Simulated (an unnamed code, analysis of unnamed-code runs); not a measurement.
# LiTaF6 (R-3): the host for defect calculations

Aim: the runs on the perfect crystal LiTaF6 (R-3) that a defect calculation needs first.

Program: the unnamed code. Level of theory: plane-wave PAW DFT, PBEsol; single point of the host's primitive cell on a dense mesh, in the first sound run; inputs show where later runs differ. Results are calculated unless marked as measured.

## Step 1: The structure

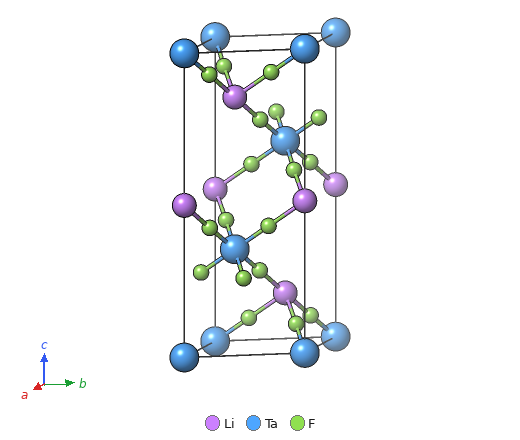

The cell as given, slightly off an axis (lithium purple, tantalum blue, fluorine green). This picture shows the conventional cell, with its axes. Bonds to atoms that aren't drawn are left out. Some periodic images of atoms are drawn too.

## Step 2: Primitive cell on a dense mesh

A dense mesh gives the host's converged energy, against which the supercell's sampling is tested.

File dense/input.yaml:

```yaml
crystal:
  lattice:
    - [2.7816882701, 1.6060084883, 4.5466997404]
    - [-2.7816882701, 1.6060084883, 4.5466997404]
    - [0.0, -3.2120169264, 4.5466997581]
  atoms:
    - { symbol: Li, position: [0.5, 0.5, 0.5] }
    - { symbol: Ta, position: [1.0, 0.0, 0.0] }
    - { symbol: F, position: [0.7516415244, 0.2422229104, 0.7639823538] }
    - { symbol: F, position: [0.2422229104, 0.7639823538, 0.7516415244] }
    - { symbol: F, position: [0.7639823538, 0.7516415244, 0.2422229104] }
    - { symbol: F, position: [0.2483584756, 0.7577770896, 0.2360176462] }
    - { symbol: F, position: [0.7577770896, 0.2360176462, 0.2483584756] }
    - { symbol: F, position: [0.2360176462, 0.2483584756, 0.7577770896] }
basis:
  ecutwfc: 420
  xc_grid: 2
hamiltonian:
  xc: pbesol
kpoints:
  mp_grid: { grid: [6, 6, 6] }
scf:
  occupations: { method: fermi_dirac, width: 0.01 }
  max_iter: 80
```

On the command line:

```console
dft run input.yaml --threads 4 --pin off --max-ram 7536MiB --backend cpu --events-out ev --progress --plain --runs-dir out
```

Numbers of over 12 decimals in the logs are rounded to 6 here.

Output:

```text
Engine: dft, aarch64-unknown-linux-gnu
Pseudopotentials: kind: paw
Pseudopotential: Li, paw, valence charge 3, recommended cutoff 420 eV (normal), Li.paw
Pseudopotential: Ta, paw, valence charge 13, recommended cutoff 420 eV (normal), Ta.paw
Pseudopotential: F, paw, valence charge 7, recommended cutoff 420 eV (normal), F.paw
Functional definition: PBEsol
  exchange = pbesol_x
  correlation = pbesol_c
Crystal: 8 atoms, lattice volume = 121.872 Å³
Basis set: ecut = 420 eV, 2421 PW (Γ), exchange–correlation on 80×80×80 points (8 copies of the dense FFT grid, shifted against one another)
Bands: 37, of which v1, the nominal top of the filled ones, is band 29 counted from 1 (28 counted from 0)
Symmetry: 6 space group operations
Space group: R-3 (ITA 148), of the structure as read, at distance tolerance 5.0e-5 Å
k-points: 40 of 216
Non-local potential: Li, projectors of the file, l = 0: 3, l = 1: 2, l = 2: 1
Non-local potential: Ta, projectors of the file, l = 0: 3, l = 1: 2, l = 2: 2, l = 3: 1
Non-local potential: F, projectors of the file, l = 0: 2, l = 1: 2, l = 2: 1
PAW form: soft (Blöchl's): semilocal exchange-correlation on the pseudo side does not see the compensation charge
PAW frozen core: Ta, regenerated for the run's functional, and the local potential with it (the file was generated under x = pbe(κ = 0.804, μ = 0.219515), c = pbe(β = 0.066725))
PAW frozen core: F, regenerated for the run's functional, and the local potential with it (the file was generated under x = pbe(κ = 0.804, μ = 0.219515), c = pbe(β = 0.066725))
PAW one-centre angular grid: Li, 110 points (default); XC on 64 Gauss nodes
PAW one-centre angular grid: Ta, 590 points (default); XC on 64 Gauss nodes
PAW one-centre angular grid: F, 110 points (default); XC on 64 Gauss nodes
Initial density: superposition of atomic densities (neutral atoms: chi_scale 0, normalization atom), corrected by the library's trained network
Initial wavefunctions: pseudopotential atomic-orbital guess
Functional: x = pbesol(κ = 0.804, μ = 0.123457), c = pbesol(β = 0.046)
SCF iter   1: F=—  HF=-14821.421848 eV  |F-HF|=—  |Δ(HF+E_count)|=         —  Δρ=1.28e-2  dr2=1.42e-1  ethr=1.77e-3  ⟨swp⟩=6.4  Hψ=6429  notcnv=0
preconditioner: auto → Resta (q_TF=auto, 2.411 Å⁻¹)  ε∞=3.2  [insulator: Δε(μ)=6.143 eV  Ē_g=15.544 eV  σ=0.010 eV  W_gap=1.00  n_scr=26 (ndim 8)  ℏωp=23.3 eV  f_vac=0.283  D(μ)=0.00/eV (n_scr^D=0)  ε∞_Penn≈3.2]
SCF iter   2: F=—  HF=-14821.387045 eV  |F-HF|=—  |Δ(HF+E_count)|=   3.48e-2  Δρ=3.23e-3  dr2=8.49e-3  ethr=2.44e-4  ⟨swp⟩=2.1  Hψ=2688  notcnv=0  defer=93
SCF iter   3: F=—  HF=-14821.384709 eV  |F-HF|=—  |Δ(HF+E_count)|=   2.34e-3  Δρ=6.72e-4  dr2=4.41e-4  ethr=1.46e-5  ⟨swp⟩=3.0  Hψ=2454  notcnv=0  defer=53
automatic band count: iteration 3 solves 36 bands in place of 37: the levels show a gap, and the empty bands left out lie too high to hold charge; the band table lists the bands solved (type scf.n_extra_bands for more)
SCF iter   4: F=—  HF=-14821.384505 eV  |F-HF|=—  |Δ(HF+E_count)|=   2.04e-4  Δρ=1.26e-4  dr2=2.33e-5  ethr=7.61e-7  ⟨swp⟩=2.4  Hψ=2790  notcnv=0  defer=53
SCF iter   5: F=—  HF=-14821.384514 eV  |F-HF|=—  |Δ(HF+E_count)|=   9.07e-6  Δρ=7.42e-5  dr2=3.45e-6  ethr=4.01e-8  ⟨swp⟩=2.0  Hψ=2720  notcnv=0  defer=53
SCF iter   6: F=—  HF=-14821.384513 eV  |F-HF|=—  |Δ(HF+E_count)|=   1.10e-6  Δρ=1.85e-5  dr2=3.38e-7  ethr=5.95e-9  ⟨swp⟩=2.1  Hψ=2162  notcnv=0  defer=53
SCF iter   7: F=-14821.384513 eV  HF=-14821.384513 eV  |F-HF|=4.35e-9  |Δ(HF+E_count)|=   2.03e-7  Δρ=3.94e-6  dr2=1.46e-8  ethr=2.10e-10  ⟨swp⟩=2.0  Hψ=2760  notcnv=0
SCF 1 converged in 7 iterations: F = -14821.384513 eV  dr2 = 1.46e-8
  greatest PAW one-centre occupation: 1.000 electrons in one spin orbital (limit 2), on the Ta atom at site 1 (counted from 0), in its partial waves of l = 0
SCF converged after 7 iterations
Free energy (F): -14821.384513 eV
Harris-Foulkes:  -14821.384513 eV  (|F-HF|=4.35e-9)
Internal energy: -14821.384513 eV  (E = F + TS)
E sigma→0 (E₀):  -14821.384513 eV
Fermi energy:    2.217642 eV
--- Per-component energies (eV) ---
  E_band       = -758.044262
  E_kinetic    = 1616.308653
  E_local      = -5951.937413  (includes V_loc(G=0)·N_el)
  E_nonlocal   = 426.312098
  E_hartree    = 2246.709455
  E_xc         = -695.354230
  E_vxc        = -820.432753  (∫ρ·V_xc dr)
  E_paw        = -9454.148669  (= ΣΔE_a)
  E_vpaw       = -521.723877  (= ΣTr[D̂ρ^β])
  E_aug_tail   = 0.012428  (compensation charges beyond the density's cutoff)
  E_ewald      = -3009.755137
  E_core_change = 0.468302  (= ΣΔE_core)
  E_smearing   = -0.000000  (= −TS)
  E_closure    = 0.000000  (closes the sum)
  Σ components = -14821.384513   (vs F -14821.384513, Δ=0.00e0)
```

Wall time 2.1 s (4 threads of Arm Neoverse V1, shared host); peak memory 0.56 GiB.

## Step 3: Self-consistent run

This step: plane-wave PAW DFT, PBEsol; single point of the defect-free supercell, a test of its k-points (unnamed code).

System of this step: LiTaF6 (R-3). The cell holds 64 atoms: 8 Li, 8 Ta and 48 F. Its edges and angles: a = 11.134 Å, b = 11.134 Å, c = 11.134 Å, α = 60.0°, β = 60.0°, γ = 60.0°.

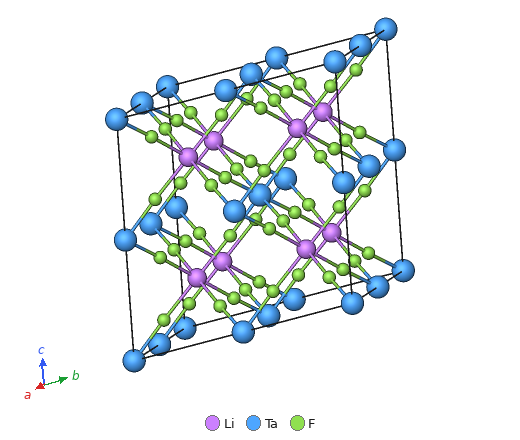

The cell of this step (lithium purple, tantalum blue, fluorine green). Bonds to atoms that aren't drawn are left out. Some periodic images of atoms are drawn too.

File pristine.sampling/input.yaml:

```yaml
crystal:
  lattice:
    - [5.5633765402, 3.2120169766, 9.0933994807]
    - [-5.5633765402, 3.2120169766, 9.0933994807]
    - [0.0, -6.4240338527, 9.0933995162]
  atoms:
    - { symbol: Li, position: [0.25, 0.25, 0.25] }
    - { symbol: Ta, position: [0.0, 0.0, 0.0] }
    - { symbol: F, position: [0.3758207622, 0.1211114552, 0.3819911769] }
    - { symbol: F, position: [0.1211114552, 0.3819911769, 0.3758207622] }
    - { symbol: F, position: [0.3819911769, 0.3758207622, 0.1211114552] }
    - { symbol: F, position: [0.1241792378, 0.3788885448, 0.1180088231] }
    - { symbol: F, position: [0.3788885448, 0.1180088231, 0.1241792378] }
    - { symbol: F, position: [0.1180088231, 0.1241792378, 0.3788885448] }
    - { symbol: Li, position: [0.25, 0.25, 0.75] }
    - { symbol: Ta, position: [0.0, 0.0, 0.5] }
    - { symbol: F, position: [0.3758207622, 0.1211114552, 0.8819911769] }
    - { symbol: F, position: [0.1211114552, 0.3819911769, 0.8758207622] }
    - { symbol: F, position: [0.3819911769, 0.3758207622, 0.6211114552] }
    - { symbol: F, position: [0.1241792378, 0.3788885448, 0.6180088231] }
    - { symbol: F, position: [0.3788885448, 0.1180088231, 0.6241792378] }
    - { symbol: F, position: [0.1180088231, 0.1241792378, 0.8788885448] }
    - { symbol: Li, position: [0.25, 0.75, 0.25] }
    - { symbol: Ta, position: [0.0, 0.5, 0.0] }
    - { symbol: F, position: [0.3758207622, 0.6211114552, 0.3819911769] }
    - { symbol: F, position: [0.1211114552, 0.8819911769, 0.3758207622] }
    - { symbol: F, position: [0.3819911769, 0.8758207622, 0.1211114552] }
    - { symbol: F, position: [0.1241792378, 0.8788885448, 0.1180088231] }
    - { symbol: F, position: [0.3788885448, 0.6180088231, 0.1241792378] }
    - { symbol: F, position: [0.1180088231, 0.6241792378, 0.3788885448] }
    - { symbol: Li, position: [0.25, 0.75, 0.75] }
    - { symbol: Ta, position: [0.0, 0.5, 0.5] }
    - { symbol: F, position: [0.3758207622, 0.6211114552, 0.8819911769] }
    - { symbol: F, position: [0.1211114552, 0.8819911769, 0.8758207622] }
    - { symbol: F, position: [0.3819911769, 0.8758207622, 0.6211114552] }
    - { symbol: F, position: [0.1241792378, 0.8788885448, 0.6180088231] }
    - { symbol: F, position: [0.3788885448, 0.6180088231, 0.6241792378] }
    - { symbol: F, position: [0.1180088231, 0.6241792378, 0.8788885448] }
    - { symbol: Li, position: [0.75, 0.25, 0.25] }
    - { symbol: Ta, position: [0.5, 0.0, 0.0] }
    - { symbol: F, position: [0.8758207622, 0.1211114552, 0.3819911769] }
    - { symbol: F, position: [0.6211114552, 0.3819911769, 0.3758207622] }
    - { symbol: F, position: [0.8819911769, 0.3758207622, 0.1211114552] }
    - { symbol: F, position: [0.6241792378, 0.3788885448, 0.1180088231] }
    - { symbol: F, position: [0.8788885448, 0.1180088231, 0.1241792378] }
    - { symbol: F, position: [0.6180088231, 0.1241792378, 0.3788885448] }
    - { symbol: Li, position: [0.75, 0.25, 0.75] }
    - { symbol: Ta, position: [0.5, 0.0, 0.5] }
    - { symbol: F, position: [0.8758207622, 0.1211114552, 0.8819911769] }
    - { symbol: F, position: [0.6211114552, 0.3819911769, 0.8758207622] }
    - { symbol: F, position: [0.8819911769, 0.3758207622, 0.6211114552] }
    - { symbol: F, position: [0.6241792378, 0.3788885448, 0.6180088231] }
    - { symbol: F, position: [0.8788885448, 0.1180088231, 0.6241792378] }
    - { symbol: F, position: [0.6180088231, 0.1241792378, 0.8788885448] }
    - { symbol: Li, position: [0.75, 0.75, 0.25] }
    - { symbol: Ta, position: [0.5, 0.5, 0.0] }
    - { symbol: F, position: [0.8758207622, 0.6211114552, 0.3819911769] }
    - { symbol: F, position: [0.6211114552, 0.8819911769, 0.3758207622] }
    - { symbol: F, position: [0.8819911769, 0.8758207622, 0.1211114552] }
    - { symbol: F, position: [0.6241792378, 0.8788885448, 0.1180088231] }
    - { symbol: F, position: [0.8788885448, 0.6180088231, 0.1241792378] }
    - { symbol: F, position: [0.6180088231, 0.6241792378, 0.3788885448] }
    - { symbol: Li, position: [0.75, 0.75, 0.75] }
    - { symbol: Ta, position: [0.5, 0.5, 0.5] }
    - { symbol: F, position: [0.8758207622, 0.6211114552, 0.8819911769] }
    - { symbol: F, position: [0.6211114552, 0.8819911769, 0.8758207622] }
    - { symbol: F, position: [0.8819911769, 0.8758207622, 0.6211114552] }
    - { symbol: F, position: [0.6241792378, 0.8788885448, 0.6180088231] }
    - { symbol: F, position: [0.8788885448, 0.6180088231, 0.6241792378] }
    - { symbol: F, position: [0.6180088231, 0.6241792378, 0.8788885448] }
basis:
  ecutwfc: 420
  xc_grid: 2
hamiltonian:
  xc: pbesol
kpoints:
  mp_grid: { grid: [1, 1, 1] }
scf:
  occupations: { method: fermi_dirac, width: 0.01 }
  max_iter: 80
```

Output:

```text
[...]
Crystal: 64 atoms, lattice volume = 974.976 Å³
Basis set: ecut = 420 eV, 19063 PW (Γ), exchange–correlation on 150×150×150 points (8 copies of the dense FFT grid, shifted against one another)
Bands: 296, of which v1, the nominal top of the filled ones, is band 232 counted from 1 (231 counted from 0)
Symmetry: 48 space group operations
[...]
k-points: 1
[...]
SCF iter   1: F=—  HF=-118571.234701 eV  |F-HF|=—  |Δ(HF+E_count)|=         —  Δρ=1.26e-2  dr2=1.09e0  ethr=1.77e-3  ⟨swp⟩=6.0  Hψ=1082  notcnv=0  defer=32
[...]
SCF iter   7: F=-118570.952033 eV  HF=-118570.952033 eV  |F-HF|=2.14e-8  |Δ(HF+E_count)|=   1.54e-6  Δρ=3.41e-6  dr2=1.12e-7  ethr=2.10e-10  ⟨swp⟩=3.0  Hψ=535  notcnv=0
SCF 1 converged in 7 iterations: F = -118570.952033 eV  dr2 = 1.12e-7
[...]
SCF converged after 7 iterations
Free energy (F): -118570.952033 eV
[...]
Internal energy: -118570.952033 eV  (E = F + TS)
E sigma→0 (E₀):  -118570.952033 eV
Fermi energy:    2.219851 eV
[...]
```

It took 5.2 s on 4 threads; peak memory 1.2 GiB.

This step gave:

```
energy over dense mesh : 0.001939 eV/atom
```

(Continued in part 2 of 3.)

[Logs are printed without paths, hosts, clocks, repeated set-up lines and the standing remarks that a program may print on its own settings, such as how far it seeks lower states.]

[Hosts, paths, dates, database ids (printed as entryN), source tags and the programs' standing remarks are cut or masked in the printed files.]

[Runs of the host that timed out are not shown.]

[For some hosts the program warned that the k-mesh of the response run may be too coarse for force constants and the static dielectric constant; such warnings are not always shown.]
